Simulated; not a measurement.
# Single-point calculation, with input and output: GdSe

The run: single-point calculation of GdSe (2 atoms in the cell). Method and program: DFT, LDA, PAW with the program's default frozen-core files, scalar-relativistic, spin-polarised.

The structure derives from an entry of the Crystallography Open Database. It belongs to a series of runs on one base structure; here: free moments from the typed start, PAW files. Figures and captions count atoms from 1; the log counts them from 0 in places.

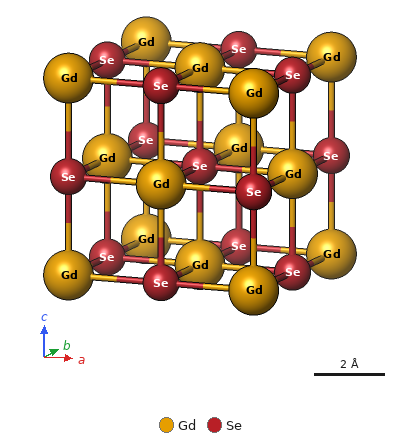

Figure 1. The input geometry (ball-and-stick view of the cell 4 times as large as that of the calculation, set on its symmetry axes, seen slightly off an axis). An atom can appear more than once, as a periodic image. Near neighbours in the periodic cell (some may lie outside the picture): Gd has 6 Se at 2.89 Å; Se has 6 Gd at 2.89 Å.

### Input file
```yaml
crystal:
  lattice:
    - [0.0, 2.8855, 2.8855]
    - [2.8855, 0.0, 2.8855]
    - [2.8855, 2.8855, 0.0]
  atoms:
    - { symbol: Gd, position: [0.0, 0.0, 0.0], spin: 7.0 }
    - { symbol: Se, position: [0.5, 0.5, 0.5] }
magnetization:
  spin_polarized: true
kpoints:
  mp_grid: { grid: [12, 12, 12] }
scf:
  occupations: { method: fermi_dirac, width: 0.03 }
hamiltonian:
  xc: lda
  pseudopotentials: { kind: paw }
output:
  forces: true
  stress: true
  eigenvalues: true
```

Command:
```bash
dft run input.yaml --threads 2 --pin off --max-ram 5120MiB --backend cpu --events-out ev --progress --plain --runs-dir out
```

### Log
```
Engine: dft, x86_64-unknown-linux-gnu
Pseudopotentials: kind: paw
Pseudopotential: Gd, paw, valence charge 18, recommended cutoff 420 eV (normal), Gd.paw
Pseudopotential: Se, paw, valence charge 16, recommended cutoff 420 eV (normal), Se.paw
Functional definition: SPW92
  exchange = slater_x
  correlation = pw_c
Crystal: 2 atoms, lattice volume = 48.050 Å³
Basis set: ecut = 420 eV, 941 PW (Γ)
Bands: 25, of which v1, the nominal top of the filled ones, is band 17 counted from 1 (16 counted from 0)
Symmetry: 48 space group operations
Space group: Fm-3m (ITA 225), of the structure as read, at distance tolerance 3.6e-5 Å
Magnetic group: BNS 225.116 (UNI 1618), of the structure as read, at distance tolerance 3.6e-5 Å
k-points: 72 of 1728
Non-local potential: Gd, projectors of the file, l = 0: 3, l = 1: 2, l = 2: 2, l = 3: 3
Non-local potential: Se, projectors of the file, l = 0: 2, l = 1: 2, l = 2: 3, l = 3: 1
PAW form: soft (Blöchl's): semilocal exchange-correlation on the pseudo side does not see the compensation charge
PAW frozen core: Gd, regenerated for the run's functional, and the local potential with it (the file was generated under x = pbe(κ = 0.804, μ = 0.2195149727645171), c = pbe(β = 0.06672455060314922))
PAW frozen core: Se, regenerated for the run's functional, and the local potential with it (the file was generated under x = pbe(κ = 0.804, μ = 0.2195149727645171), c = pbe(β = 0.06672455060314922))
PAW one-centre angular grid: Gd, 590 points (default); XC on 64 Gauss nodes
PAW one-centre angular grid: Se, 590 points (default); XC on 64 Gauss nodes
Initial density: superposition of atomic densities (chi_scale 0.1, normalization cell, long waves kept (reshape's long-wave potential 0.00 eV rms))
Starting moments: Σ|m| = 7 μB on 1 of 2 sites
Initial wavefunctions: pseudopotential atomic-orbital guess
Functional: x = slater, c = lda
SCF iter   1: F=—  HF=-14515.794535 eV  |F-HF|=—  |Δ(HF+E_count)|=         —  Δρ=4.52e-2 (↑4.52e-2 ↓3.91e-2)  dr2=5.92e0  dr2_m=2.43e-2  M=6.606 μB ∫|m|=6.717 μB  β_m=0.30  ethr=3.10e-3  ⟨swp⟩=5.4  Hψ=14007  notcnv=0
Mixer restart at iter 1: flushing history
preconditioner: auto → Kerker (q_TF=auto, 2.575 Å⁻¹)  [metal: Δε(μ)=0.005 eV  Ē_g=11.620 eV  σ=0.030 eV  W_gap=0.04  n_scr=14 (ndim 8)  ℏωp=25.1 eV  f_vac=0.000  D(μ)=4.80/eV (n_scr^D=58)]
spin=Collinear: Kerker preconditioning applied to the charge; magnetization (m = ρ↑ − ρ↓) channel mixes plain (no charge-response kernel on spin).
SCF iter   2: F=—  HF=-14514.819444 eV  |F-HF|=—  |Δ(HF+E_count)|=   9.75e-1  Δρ=2.66e-2 (↑2.66e-2 ↓2.44e-2)  dr2=2.27e0  dr2_m=1.05e-2  M=6.602 μB ∫|m|=6.709 μB  β_m=0.43  ethr=3.10e-3  ⟨swp⟩=3.3  Hψ=7666  notcnv=0  defer=76
SCF iter   3: F=—  HF=-14514.153649 eV  |F-HF|=—  |Δ(HF+E_count)|=   6.66e-1  Δρ=1.15e-2 (↑1.15e-2 ↓1.12e-2)  dr2=4.01e-1  dr2_m=2.76e-3  M=6.592 μB ∫|m|=6.693 μB  β_m=0.52  ethr=3.10e-3  ⟨swp⟩=3.1  Hψ=6202  notcnv=0  defer=76
SCF iter   4: F=—  HF=-14513.975451 eV  |F-HF|=—  |Δ(HF+E_count)|=   1.78e-1  Δρ=5.82e-3 (↑3.61e-3 ↓5.82e-3)  dr2=1.80e-2  dr2_m=2.20e-3  M=6.605 μB ∫|m|=6.711 μB  β_m=0.76  ethr=1.18e-3  ⟨swp⟩=4.0  Hψ=8510  notcnv=0  defer=79
SCF iter   5: F=—  HF=-14514.017519 eV  |F-HF|=—  |Δ(HF+E_count)|=   4.21e-2  Δρ=5.47e-3 (↑1.48e-3 ↓5.47e-3)  dr2=7.66e-3  dr2_m=4.15e-3  M=6.651 μB ∫|m|=6.751 μB  β_m=0.88  ethr=5.28e-5  ⟨swp⟩=2.7  Hψ=7475  notcnv=0  defer=78
SCF iter   6: F=—  HF=-14514.052255 eV  |F-HF|=—  |Δ(HF+E_count)|=   3.47e-2  Δρ=2.84e-3 (↑1.04e-3 ↓2.84e-3)  dr2=2.83e-3  dr2_m=1.37e-3  M=6.722 μB ∫|m|=6.813 μB  β_m=0.94  ethr=2.25e-5  ⟨swp⟩=2.6  Hψ=7575  notcnv=0  defer=78
SCF iter   7: F=—  HF=-14514.055971 eV  |F-HF|=—  |Δ(HF+E_count)|=   3.72e-3  Δρ=3.79e-4 (↑3.18e-4 ↓3.79e-4)  dr2=1.68e-4  dr2_m=2.59e-5  M=6.753 μB ∫|m|=6.837 μB  β_m=0.97  ethr=8.31e-6  ⟨swp⟩=2.1  Hψ=7007  notcnv=0  defer=73
SCF iter   8: F=—  HF=-14514.056026 eV  |F-HF|=—  |Δ(HF+E_count)|=   5.56e-5  Δρ=1.14e-4 (↑6.66e-5 ↓1.14e-4)  dr2=1.81e-5  dr2_m=7.68e-7  M=6.760 μB ∫|m|=6.842 μB  β_m=0.98  ethr=4.95e-7  ⟨swp⟩=2.0  Hψ=6649  notcnv=0  defer=73
SCF iter   9: F=—  HF=-14514.056034 eV  |F-HF|=—  |Δ(HF+E_count)|=   7.51e-6  Δρ=2.00e-5 (↑1.54e-5 ↓2.00e-5)  dr2=6.43e-7  dr2_m=2.87e-8  M=6.763 μB ∫|m|=6.845 μB  β_m=0.99  ethr=5.32e-8  ⟨swp⟩=2.0  Hψ=5397  notcnv=0  defer=73
SCF iter  10: F=—  HF=-14514.056034 eV  |F-HF|=—  |Δ(HF+E_count)|=   4.59e-7  Δρ=7.22e-6 (↑6.57e-6 ↓7.22e-6)  dr2=3.77e-8  dr2_m=1.35e-8  M=6.762 μB ∫|m|=6.844 μB  β_m=0.94  ethr=1.89e-9  ⟨swp⟩=2.0  Hψ=5553  notcnv=0  defer=73
SCF iter  11: F=—  HF=-14514.056034 eV  |F-HF|=—  |Δ(HF+E_count)|=   5.74e-8  Δρ=2.25e-6 (↑2.25e-6 ↓2.22e-6)  dr2=6.32e-9  dr2_m=5.58e-10  M=6.762 μB ∫|m|=6.844 μB  β_m=0.97  ethr=1.11e-10  ⟨swp⟩=2.0  Hψ=5647  notcnv=0  defer=73
iter 12 met the thresholds in force, and the SCF goes on: an eigenvalue changes by 0.81 meV, over its tolerance of 0.50 meV (output.eigenvalues, Limitations)
SCF iter  12: F=-14514.056034 eV  HF=-14514.056034 eV  |F-HF|=1.60e-8  |Δ(HF+E_count)|=   6.14e-9  Δρ=6.22e-6 (↑8.83e-7 ↓6.22e-6)  dr2=1.65e-8  dr2_m=4.59e-9  M=6.762 μB ∫|m|=6.844 μB  β_m=0.99  ethr=1.86e-11  ⟨swp⟩=6.1  Hψ=14349  notcnv=0
SCF iter  13: F=-14514.056034 eV  HF=-14514.056034 eV  |F-HF|=3.07e-10  |Δ(HF+E_count)|=   1.62e-9  Δρ=8.91e-7 (↑1.47e-7 ↓8.91e-7)  dr2=3.46e-10  dr2_m=9.16e-11  M=6.762 μB ∫|m|=6.844 μB  ethr=1.86e-11  ⟨swp⟩=1.9  Hψ=9994  notcnv=0
SCF 1 converged in 13 iterations: F = -14514.056034 eV  dr2 = 3.46e-10
  greatest PAW one-centre occupation: 1.000 electrons in one spin orbital (limit 2), on the Se atom at site 1 (counted from 0), in its partial waves of l = 2
```

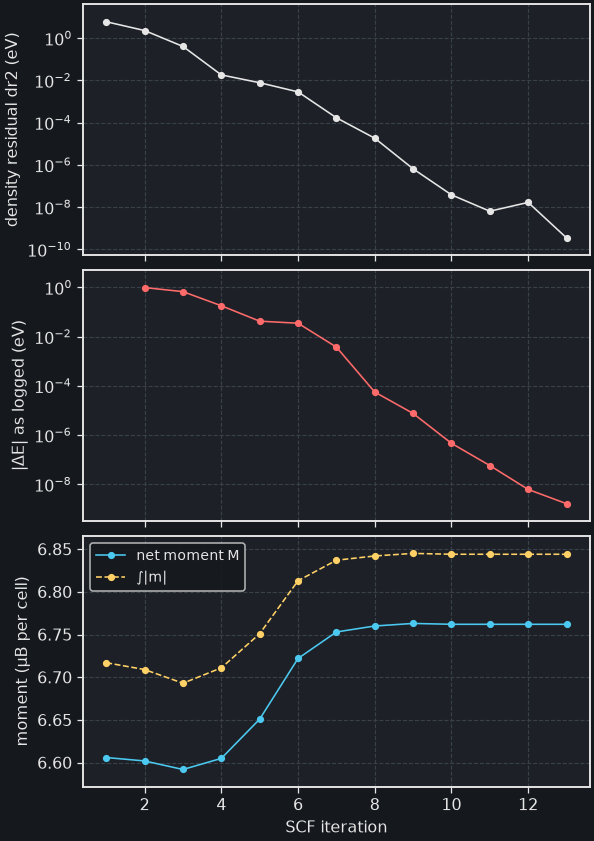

Figure 2. Convergence of the self-consistent field: density residual dr2, size of the energy change and magnetic moment against the SCF iteration. The residual comes down, with one marked jump up, by a factor of about 2.5, at step 12. The net moment goes from 6.6 to 6.8 μB per cell.

```
SCF converged after 13 iterations
an eigenvalue changed by more than its tolerance at an iteration that met the thresholds in force, so the SCF went on 1 time: the last check found none over its tolerance
Magnetization: 6.7622 μB (20.3811 up, 13.6189 down)
Absolute magnetization: 6.8424 μB (∫|ρ↑−ρ↓|, with the PAW one-centre terms)
Spin contamination: 0.0840 ħ² per cell (⟨S²⟩ above its minimum at these occupations)
Per-site moments (μB) at R_I (Å): [(6.736552802753062, 1.19026875), (-0.029759609297266038, 1.19026875)]
Free energy (F): -14514.056034 eV
Harris-Foulkes:  -14514.056034 eV  (|F-HF|=3.07e-10)
Internal energy: -14514.048890 eV  (E = F + TS)
E sigma→0 (E₀):  -14514.052462 eV
Entropy (-TS):   -0.007145 eV (-3.572 meV/atom)
Fermi energy:    13.917601 eV
--- Per-component energies (eV) ---
  E_band       = -319.978302
  E_kinetic    = 522.588807
  E_local      = -4178.526710  (includes V_loc(G=0)·N_el)
  E_nonlocal   = -285.161464
  E_hartree    = 1936.759293
  E_xc         = -335.414410
  E_vxc        = -351.736992  (∫ρ·V_xc dr)
  E_paw        = -8077.089851  (= ΣΔE_a)
  E_vpaw       = 99.339266  (= ΣTr[D̂ρ^β])
  E_aug_tail   = -0.000620  (compensation charges beyond the density's cutoff)
  E_ewald      = -4100.700330
  E_core_change = 3.496395  (= ΣΔE_core)
  E_smearing   = -0.007145  (= −TS)
  E_closure    = 0.000000  (closes the sum)
  Σ components = -14514.056034   (vs F -14514.056034, Δ=0.00e0)
--- Forces (eV/Å), atoms counted from 1 ---
  atom   1  Gd    -0.00000000     0.00000000    -0.00000000
  atom   2  Se     0.00000000    -0.00000000    -0.00000000
  max |Σ_I F_I| component: 1.72e-29 eV/Å
--- Stress (GPa, compression-positive) ---
       -2.755778      -0.000000       0.000000
       -0.000000      -2.755778      -0.000000
       -0.000000       0.000000      -2.755778
  P = ⅓ Tr σ = -2.7558 GPa (-27.558 kbar)
--- Band table (eV; the first three rows and the last of 144) ---
  k-point 0 ↑: bands = ["-34.9258", "-34.9258", "-34.9144", "-34.9144", "-34.9144", "-31.2932", "-8.7819", "-8.7819", "-8.7819", "-0.9402", "9.2157", "9.2157", "9.2157", "9.5289", "9.5829", "9.5829", "9.5829", "11.6894", "11.6894", "11.6894", "13.8627", "13.8627", "13.8627", "14.7146", "14.7146"]
  k-point 1 ↑: bands = ["-34.9258", "-34.9258", "-34.9144", "-34.9144", "-34.9144", "-31.2922", "-8.8084", "-8.7834", "-8.7834", "-0.8699", "9.1719", "9.2160", "9.2160", "9.5313", "9.5776", "9.5776", "9.5831", "11.2069", "11.4141", "11.4141", "13.9854", "14.0101", "14.0101", "15.0985", "15.0985"]
  k-point 2 ↑: bands = ["-34.9258", "-34.9258", "-34.9144", "-34.9144", "-34.9144", "-31.2895", "-8.8791", "-8.7874", "-8.7874", "-0.6748", "8.9943", "9.2168", "9.2168", "9.5380", "9.5637", "9.5637", "9.5837", "10.4026", "10.8678", "10.8678", "14.1524", "14.3748", "14.3748", "16.0313", "16.0313"]
  k-point 71 ↓: bands = ["-34.9322", "-34.9317", "-34.9207", "-34.9207", "-34.9205", "-28.4430", "-6.9312", "-6.9312", "-6.8789", "-0.0968", "9.1105", "9.5919", "9.5919", "14.0388", "14.0388", "14.3031", "14.3031", "14.3390", "14.3808", "14.4332", "15.7969", "15.7969", "17.2220", "18.0632", "18.5616"]
```

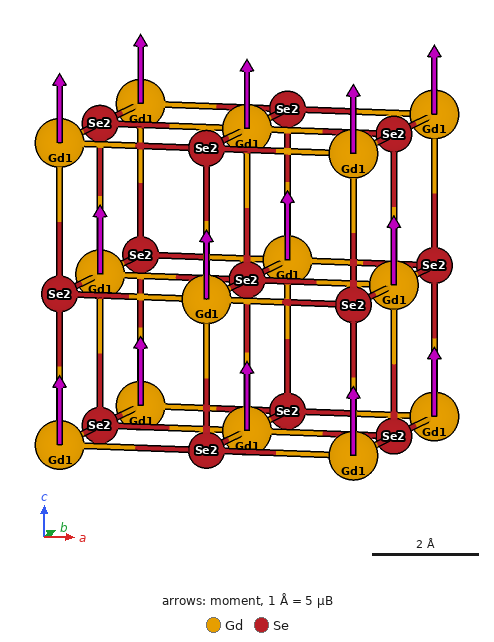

Figure 3. Magnetic moments of the sites as pink arrows (ball-and-stick view of the cell 4 times as large as that of the calculation, set on its symmetry axes, seen slightly off an axis; atoms are numbered from 1 in the order of the input); small moments hardly show. The run is collinear, so the axis drawn is arbitrary. Site moments: Gd1 (6.74 μB). They are counted near the atoms and needn't add up to the moment of the cell.

### Key numbers

```json
{"quantity": "outcome", "value": "converged"}
{"quantity": "space group (tolerance 0.01 Å)", "value": "Fm-3m (225)"}
{"quantity": "electrons treated", "value": "34"}
{"quantity": "free energy", "value": "−14514.0560 eV"}
{"quantity": "Fermi energy", "value": "13.918 eV"}
{"quantity": "net moment of the cell", "value": "6.76 μB"}
{"quantity": "integrated absolute moment", "value": "6.84 μB"}
{"quantity": "pressure", "value": "−2.76 GPa"}
{"quantity": "largest force (length of the vector)", "value": "under 0.001 eV/Å"}
{"quantity": "hardware", "value": "2 threads of Intel Xeon @ 2.50GHz (Skylake/Cascade Lake), 12 GiB of memory available, shared host"}
{"quantity": "wall time", "value": "8.4 s (CPU time 16 s)"}
{"quantity": "peak memory", "value": "0.53 GiB"}
```
